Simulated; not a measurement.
# An interface of Ta on W, part 2 of 2

This session takes W and sets out to strain Ta to the base's plane, then build the interface, and read its line-up and energy.

DFT PBEsol, scalar-relativistic, plane waves, PAW. The steps go on from the part before.

### Step 6. Relaxing the stack

File input.yaml:

```yaml
crystal:
  lattice:
    - [2.8270069233, 0.0, 0.0]
    - [-1.4135034616, 2.4482598122, 0.0]
    - [14.1405745299, 8.1640645113, 19.1953626302]
  atoms:
    - { symbol: W, position: [0.4929455537, 0.2464727769, 0.026047958] }
    - { symbol: W, position: [0.3576316602, 0.1788158301, 0.1462979127] }
    - { symbol: W, position: [0.2223177667, 0.1111588834, 0.2665478675] }
    - { symbol: W, position: [0.0870038732, 0.0435019366, 0.3867978222] }
    - { symbol: Ta, position: [0.0870038732, 0.0435019366, 0.5117978222] }
    - { symbol: Ta, position: [0.2223177667, 0.1111588834, 0.6415478675] }
    - { symbol: Ta, position: [0.3576316602, 0.1788158301, 0.7712979127] }
    - { symbol: Ta, position: [0.4929455537, 0.2464727769, 0.901047958] }
basis:
  ecutwfc: 420
kpoints:
  mp_grid: { grid: [12, 12, 2] }
hamiltonian:
  xc: pbesol
scf:
  occupations: { method: gaussian, width: 0.1 }
output:
  forces: true
  stress: true
  eigenvalues: true
  populations: true
relax:
  adjacent_minimum: "off"
  f_tol: 0.02
  max_steps: 70
  cell: { fix: [a, b, gamma], stress_tol: 0.15 }
```

What it wrote:

```text
Warning: RAYON_NUM_THREADS=1 ignored (pool sized by the plan → 1); use --threads N
Engine: dft, aarch64-unknown-linux-gnu
Pseudopotentials: kind: paw
Pseudopotential: W, paw, valence charge 14, recommended cutoff 420 eV (normal), W.paw
Pseudopotential: Ta, paw, valence charge 13, recommended cutoff 420 eV (normal), Ta.paw
Functional definition: PBEsol
  exchange = pbesol_x
  correlation = pbesol_c
Crystal: 8 atoms, lattice volume = 132.856 Å³
Basis set: ecut = 420 eV, 2627 PW (Γ), exchange–correlation on 40×40×360 points (8 copies of the dense FFT grid, shifted against one another)
Bands: 65, of which v1, the nominal top of the filled ones, is band 54 counted from 1 (53 counted from 0)
Symmetry: 4 space group operations
Space group: C2/m (ITA 12), of the structure as read, at distance tolerance 5.1e-5 Å
k-points: 86 of 288
Non-local potential: W, projectors of the file, l = 0: 3, l = 1: 2, l = 2: 2, l = 3: 1
Non-local potential: Ta, projectors of the file, l = 0: 3, l = 1: 2, l = 2: 2, l = 3: 1
PAW form: soft (Blöchl's): semilocal exchange-correlation on the pseudo side does not see the compensation charge
PAW frozen core: W, regenerated for the run's functional, and the local potential with it (the file was generated under x = pbe(κ = 0.804, μ = 0.2195149727645171), c = pbe(β = 0.06672455060314922))
PAW frozen core: Ta, regenerated for the run's functional, and the local potential with it (the file was generated under x = pbe(κ = 0.804, μ = 0.2195149727645171), c = pbe(β = 0.06672455060314922))
PAW one-centre angular grid: W, 590 points (default); XC on 64 Gauss nodes
PAW one-centre angular grid: Ta, 590 points (default); XC on 64 Gauss nodes
Initial density: superposition of atomic densities (neutral atoms: chi_scale 0, normalization atom), corrected by the library's trained network
Initial wavefunctions: pseudopotential atomic-orbital guess
Functional: x = pbesol(κ = 0.804, μ = 0.12345679012345678), c = pbesol(β = 0.046)
SCF iter   1: F=—  HF=-80250.334140 eV  |F-HF|=—  |Δ(HF+E_count)|=         —  Δρ=2.87e-2  dr2=7.16e1  ethr=1.77e-3  ⟨swp⟩=5.2  Hψ=21264  notcnv=0  defer=1
preconditioner: auto → Kerker (q_TF=auto, 2.636 Å⁻¹)  [metal: Δε(μ)=0.003 eV  Ē_g=4.480 eV  σ=0.100 eV  W_gap=0.01  n_scr=40 (ndim 8)  ℏωp=21.4 eV  f_vac=0.000  D(μ)=9.18/eV (n_scr^D=110)]
SCF iter   2: F=—  HF=-80249.861408 eV  |F-HF|=—  |Δ(HF+E_count)|=   4.73e-1  Δρ=1.50e-2  dr2=2.08e1  ethr=1.77e-3  ⟨swp⟩=1.0  Hψ=6451  notcnv=0  defer=9
SCF iter   3: F=—  HF=-80249.665995 eV  |F-HF|=—  |Δ(HF+E_count)|=   1.95e-1  Δρ=2.03e-3  dr2=4.15e-2  ethr=1.77e-3  ⟨swp⟩=2.0  Hψ=5742  notcnv=0  defer=9
SCF iter   4: F=—  HF=-80249.664379 eV  |F-HF|=—  |Δ(HF+E_count)|=   1.62e-3  Δρ=4.14e-4  dr2=7.64e-4  ethr=3.84e-5  ⟨swp⟩=1.2  Hψ=6458  notcnv=0  defer=217
SCF iter   5: F=—  HF=-80249.664366 eV  |F-HF|=—  |Δ(HF+E_count)|=   1.30e-5  Δρ=1.24e-4  dr2=6.19e-5  ethr=7.08e-7  ⟨swp⟩=2.0  Hψ=6444  notcnv=0  defer=217
SCF iter   6: F=—  HF=-80249.664522 eV  |F-HF|=—  |Δ(HF+E_count)|=   1.56e-4  Δρ=2.33e-5  dr2=1.88e-6  ethr=5.73e-8  ⟨swp⟩=1.5  Hψ=5404  notcnv=0  defer=217
SCF iter   7: F=-80249.664522 eV  HF=-80249.664522 eV  |F-HF|=3.55e-8  |Δ(HF+E_count)|=   2.52e-7  Δρ=5.03e-6  dr2=5.37e-8  ethr=9.26e-11  ⟨swp⟩=13.3  Hψ=25008  notcnv=0
SCF 1 converged in 7 iterations: F = -80249.664522 eV  dr2 = 5.37e-8
relax step   1: F+E_penalty+E_count = -80249.66452189 eV  Δ(F+E_penalty+E_count) = +0.000e0 eV  max|allowed force component| = 3.155e-1 eV/Å  Δτ_max = 0.0000 Å  P = +4.703 GPa  Ω = 132.856 Å³  fix = [a, b, gamma]  reactions: a +2.083, b +11.204 GPa; gamma +5.266 GPa/rad  (7 SCF iters, dr2 threshold 1.00e-7 eV, accepted)
[... from here on, the SCF cycles and remarks between the steps are left out ...]
relax step   2: F+E_penalty+E_count = -80249.74603087 eV  Δ(F+E_penalty+E_count) = -8.151e-2 eV  max|allowed force component| = 7.479e-1 eV/Å  Δτ_max = 0.1949 Å  P = +3.142 GPa  Ω = 133.588 Å³  energy of the carried Pulay correction = -2.581e-4 eV  fix = [a, b, gamma]  reactions: a -0.875, b +12.031 GPa; gamma +7.452 GPa/rad  (6 SCF iters, dr2 threshold 8.00e-7 eV, accepted)
relax step   3: F+E_penalty+E_count = -80249.89391339 eV  Δ(F+E_penalty+E_count) = -1.479e-1 eV  max|allowed force component| = 2.814e-1 eV/Å  Δτ_max = 0.0821 Å  P = +3.240 GPa  Ω = 133.475 Å³  energy of the carried Pulay correction = -2.183e-4 eV  fix = [a, b, gamma]  reactions: a -1.350, b +13.459 GPa; gamma +8.550 GPa/rad  (6 SCF iters, dr2 threshold 8.00e-7 eV, accepted)
relax step   4: F+E_penalty+E_count = -80250.15123848 eV  Δ(F+E_penalty+E_count) = -2.573e-1 eV  max|allowed force component| = 4.156e-1 eV/Å  Δτ_max = 0.1953 Å  P = +5.020 GPa  Ω = 132.621 Å³  energy of the carried Pulay correction = +8.295e-5 eV  fix = [a, b, gamma]  reactions: a -1.398, b +19.325 GPa; gamma +11.965 GPa/rad  (6 SCF iters, dr2 threshold 8.00e-7 eV, accepted)
relax step   5: F+E_penalty+E_count = -80250.36201130 eV  Δ(F+E_penalty+E_count) = -2.108e-1 eV  max|allowed force component| = 4.699e-1 eV/Å  Δτ_max = 0.1955 Å  P = +8.722 GPa  Ω = 130.920 Å³  energy of the carried Pulay correction = +6.891e-4 eV  fix = [a, b, gamma]  reactions: a -0.227, b +25.984 GPa; gamma +15.133 GPa/rad  (7 SCF iters, dr2 threshold 8.00e-7 eV, accepted)
relax step   6: F+E_penalty+E_count = -80250.48451111 eV  Δ(F+E_penalty+E_count) = -1.225e-1 eV  max|allowed force component| = 2.084e-1 eV/Å  Δτ_max = 0.2000 Å  P = +8.739 GPa  Ω = 130.915 Å³  energy of the carried Pulay correction = +6.907e-4 eV  fix = [a, b, gamma]  reactions: a -0.723, b +26.946 GPa; gamma +15.975 GPa/rad  (6 SCF iters, dr2 threshold 8.00e-7 eV, accepted)
relax step   7: F+E_penalty+E_count = -80250.49622210 eV  Δ(F+E_penalty+E_count) = -1.171e-2 eV  max|allowed force component| = 4.234e-2 eV/Å  Δτ_max = 0.0746 Å  P = +8.950 GPa  Ω = 130.821 Å³  energy of the carried Pulay correction = +7.245e-4 eV  fix = [a, b, gamma]  reactions: a -0.679, b +27.071 GPa; gamma +16.022 GPa/rad  (6 SCF iters, dr2 threshold 8.00e-7 eV, accepted)
relax step   8: F+E_penalty+E_count = -80250.49546997 eV  Δ(F+E_penalty+E_count) = +7.521e-4 eV  max|allowed force component| = 5.155e-2 eV/Å  Δτ_max = 0.0161 Å  P = +8.119 GPa  Ω = 131.159 Å³  energy of the carried Pulay correction = +6.034e-4 eV  fix = [a, b, gamma]  (6 SCF iters, dr2 threshold 5.28e-7 eV, rejected (line search))
relax step   9: F+E_penalty+E_count = -80250.49668268 eV  Δ(F+E_penalty+E_count) = -4.606e-4 eV  max|allowed force component| = 5.079e-3 eV/Å  Δτ_max = 0.0074 Å  P = +8.670 GPa  Ω = 130.933 Å³  energy of the carried Pulay correction = +6.844e-4 eV  fix = [a, b, gamma]  reactions: a -0.838, b +26.841 GPa; gamma +15.980 GPa/rad  (7 SCF iters, accepted)
relax step  10: F+E_penalty+E_count = -80250.49867680 eV  Δ(F+E_penalty+E_count) = -1.994e-3 eV  max|allowed force component| = 5.190e-3 eV/Å  Δτ_max = 0.0000 Å  P = +8.676 GPa  Ω = 130.933 Å³  fix = [a, b, gamma]  reactions: a -0.822, b +26.840 GPa; gamma +15.971 GPa/rad  stress off target by 4.24e-2 GPa on what of the cell is left free  SCF on the basis re-selected at this cell (its energy is not comparable with the rows above)  (8 SCF iters)
basis re-selected at this cell: Δ(F+E_penalty+E_count) = -1.994e-3 eV, ΔP = +0.006 GPa vs the last step (what re-selecting the basis moved, of the pressure what is left beyond the Pulay correction that the steps carried, after the strain that the cell walked since its last selection, with what the two solves' SCF thresholds leave and, on support functions, any second-order correction that the steps lacked; it is no measure of the basis error at this ecutwfc). The dense FFT grid was sized anew with the basis: this SCF ran on 20×20×192 points, the steps before it on 20×20×180, so part of this shift can come from that change (see relax.cell in the input reference). This SCF's stress stands 4.24e-2 GPa from its target on what of the cell is left free (relax.cell.stress_tol is 1.50e-1 GPa) and its largest allowed force component is 5.19e-3 eV/Å (relax.f_tol is 2.00e-2 eV/Å): within both
SCF converged after 8 iterations
Free energy (F): -80250.498677 eV
Harris-Foulkes:  -80250.498677 eV  (|F-HF|=2.91e-11)
Internal energy: -80250.468355 eV  (E = F + TS)
E sigma→0 (E₀):  -80250.483516 eV
Entropy (-TS):   -0.030321 eV (-3.790 meV/atom)
Fermi energy:    21.178132 eV
--- Per-component energies (eV) ---
  E_band       = -686.441026
  E_kinetic    = 3279.253104
  E_local      = -5295.697521  (includes V_loc(G=0)·N_el)
  E_nonlocal   = 87.564884
  E_hartree    = 1994.865630
  E_xc         = -1933.051506
  E_vxc        = -1775.335317  (∫ρ·V_xc dr)
  E_paw        = -66836.835725  (= ΣΔE_a)
  E_vpaw       = -971.957779  (= ΣTr[D̂ρ^β])
  E_aug_tail   = 0.000341  (compensation charges beyond the density's cutoff)
  E_ewald      = -11548.309317
  E_core_change = 1.741755  (= ΣΔE_core)
  E_smearing   = -0.030321  (= −TS)
  E_closure    = 0.000000  (closes the sum)
  Σ components = -80250.498677   (vs F -80250.498677, Δ=0.00e0)
--- Forces (eV/Å), atoms counted from 1 ---
  atom   1  W      0.00051238     0.00029583    -0.00518996
  atom   2  W     -0.00046100    -0.00026616     0.00322264
  atom   3  W      0.00046100     0.00026616    -0.00322264
  atom   4  W     -0.00051238    -0.00029583     0.00518996
  atom   5  Ta    -0.00014011    -0.00008089    -0.00261441
  atom   6  Ta     0.00005147     0.00002972     0.00091950
  atom   7  Ta    -0.00005147    -0.00002972    -0.00091950
  atom   8  Ta     0.00014011     0.00008089     0.00261441
  max |Σ_I F_I| component: 5.42e-20 eV/Å
--- Stress (GPa, compression-positive) ---
        2.774794     -17.768311      -0.519777
      -17.768311      23.291872      -0.300093
       -0.519777      -0.300093      -0.037862
  P = ⅓ Tr σ = 8.6763 GPa (86.763 kbar)
--- Band table (eV; the first three rows and the last of 86) ---
  k-point 0: bands = ["-52.6561", "-52.5761", "-52.4694", "-52.4603", "-46.0324", "-46.0171", "-45.9734", "-45.9345", "-17.6000", "-17.1550", "-16.6534", "-16.4917", "-16.4635", "-16.4019", "-16.3343", "-16.2812", "-16.2781", "-16.2660", "-16.1806", "-16.1147", "-13.1693", "-12.8697", "-12.4476", "-12.1103", "-12.0051", "-11.9575", "-11.9442", "-11.9387", "-11.8971", "-11.8687", "-11.8651", "-11.7924", "11.9858", "12.8516", "13.1338", "14.3986", "14.4730", "15.1133", "15.5480", "15.9841", "18.8335", "19.3531", "19.6885", "19.8892", "19.9524", "19.9601", "20.3582", "20.4023", "20.4449", "20.9390", "21.0076", "21.0678", "21.1434", "21.5015", "21.5390", "21.6240", "21.7244", "21.8438", "22.1117", "22.1179", "22.2138", "22.3927", "22.5034", "22.5294", "22.5299"]
[... 3 lines left out ...]
--- Relaxed structure (9 steps of the walk, 8 accepted, 1 SCFs on fresh bases) ---
  F+E_penalty+E_count = -80250.49867680 eV   max|allowed force component| = 5.190e-3 eV/Å   (the final SCF, on the basis selected at the relaxed cell)
  cell:  # Å, volume = 130.9329 Å³
    - [2.819381726950579, -0.004402409151868387, 0.20744985143312725]
    - [-1.4135034615898592, 2.4482598122058543, -1.5106753230553092e-11]
    - [15.498303400175867, 8.94794963998956, 20.507669548452576]
  atoms:
    - { symbol: W, position: [0.22367054492922642, 0.11183527248961314, 0.027121762940116773] }
    - { symbol: W, position: [0.26675352775314876, 0.13337676390157438, 0.14677878724997656] }
    - { symbol: W, position: [0.3131958991468511, 0.15659794959842555, 0.26606699295002334] }
    - { symbol: W, position: [0.35627888197077384, 0.1781394410103867, 0.38572401725988315] }
    - { symbol: Ta, position: [0.36024512368636064, 0.18012256186817988, 0.510231991537217] }
    - { symbol: Ta, position: [0.31673582681026513, 0.15836791343013124, 0.6406253110400638] }
    - { symbol: Ta, position: [0.26321360008973826, 0.13160680006986913, 0.7722204691599358] }
    - { symbol: Ta, position: [0.21970430321364098, 0.1098521516318196, 0.9026137886627829] }
--- Löwdin populations: 8 sites ---
  site symbol       q [e]
     0      W     13.8583
     1      W     13.8672
     2      W     13.8672
     3      W     13.8583
     4     Ta     12.9314
     5     Ta     12.9289
     6     Ta     12.9289
     7     Ta     12.9314
  spilling = 0.007670 (of n_electrons = 108.000000)
```

It took 7 min on 1 thread of an Arm CPU, shared host; peak memory 0.78 GiB.

The steps of the relaxation:

| step | E - E(step 1) (eV/cell) | largest force component (eV/Å) | pressure (GPa) | volume (Å³) |
| --- | --- | --- | --- | --- |
| 1 | 0.0000 | 0.3155 | 4.70 | 132.86 |
| 2 | -0.0815 | 0.7479 | 3.14 | 133.59 |
| 3 | -0.2294 | 0.2814 | 3.24 | 133.48 |
| 4 | -0.4867 | 0.4156 | 5.02 | 132.62 |
| 5 | -0.6975 | 0.4699 | 8.72 | 130.92 |
| 6 | -0.8200 | 0.2084 | 8.74 | 130.92 |
| 7 | -0.8317 | 0.0423 | 8.95 | 130.82 |
| 8 | -0.8309 | 0.0515 | 8.12 | 131.16 |
| 9 | -0.8322 | 0.0051 | 8.67 | 130.93 |
| 10 | -0.8342 | 0.0052 | 8.68 | 130.93 |

Step 1 is the start. Step 10 repeats the geometry before it on a plane-wave basis chosen anew for that cell, so its energy need not be comparable with the rows above.

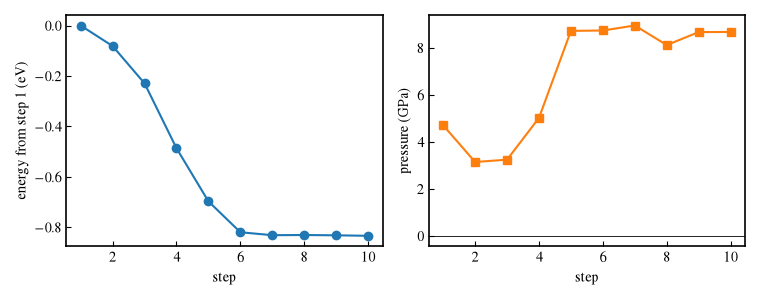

Energy and pressure along the relaxation.

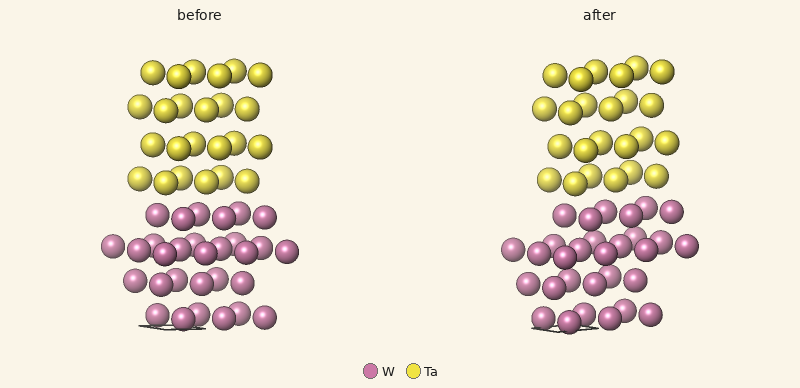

Before and after, at one scale.

|  | before | after | change |
| --- | --- | --- | --- |
| a (Å) | 2.827 | 2.827 | 0.0 % |
| b (Å) | 2.827 | 2.827 | 0.0 % |
| c (Å) | 25.201 | 27.218 | +8.0 % |
| β (°) | 55.87 | 51.49 | -7.8 % |
| volume (Å³/atom) | 16.61 | 16.37 | -1.4 % |
| shortest distance (Å) | 2.814 | 2.663 | -5.4 % |
| space group (0.01 Å) | C2/m | C2/m | same |

The run keeps the 4 symmetry operations of the start, so it could not have lowered the symmetry.

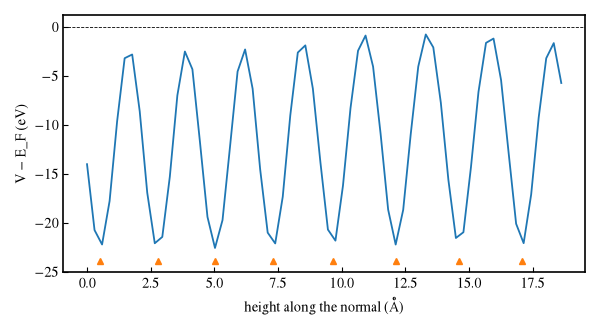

Plane-averaged electrostatic potential energy of an electron across the stack, counted from the Fermi level; triangles mark the atomic planes.

Site by site:

| atom | Löwdin electrons |
| --- | --- |
| W1 | 13.86 |
| W2 | 13.87 |
| W3 | 13.87 |
| W4 | 13.86 |
| Ta5 | 12.93 |
| Ta6 | 12.93 |
| Ta7 | 12.93 |
| Ta8 | 12.93 |

The Löwdin counts miss 0.83 of the 108 electrons, which the atomic orbitals do not span, so they are no charges.

The plane's vectors are held, so a pressure remains.

### Step 7. What the interface gives

| quantity | value |
| --- | --- |
| distance across the interface (one of the two) | 2.36 Å |
| slope of the mean potential in base and film | 0.000, 0.000 eV/Å |

### Step 8. Results

The summary covers parts 1 to 2.

```
                                quantity                                                                             value
strain of the film in the plane (xx, yy)                                                                    -4.3 %, -4.3 %
               strain energy of the film  -105 meV/atom (negative: the film found a lower structure, or the meshes differ)
```

In words: Strained to the base's plane, the film's bulk left its structure, so no offsets or interface energies are read from this stack. Spin-orbit coupling is left out for Ta, W.
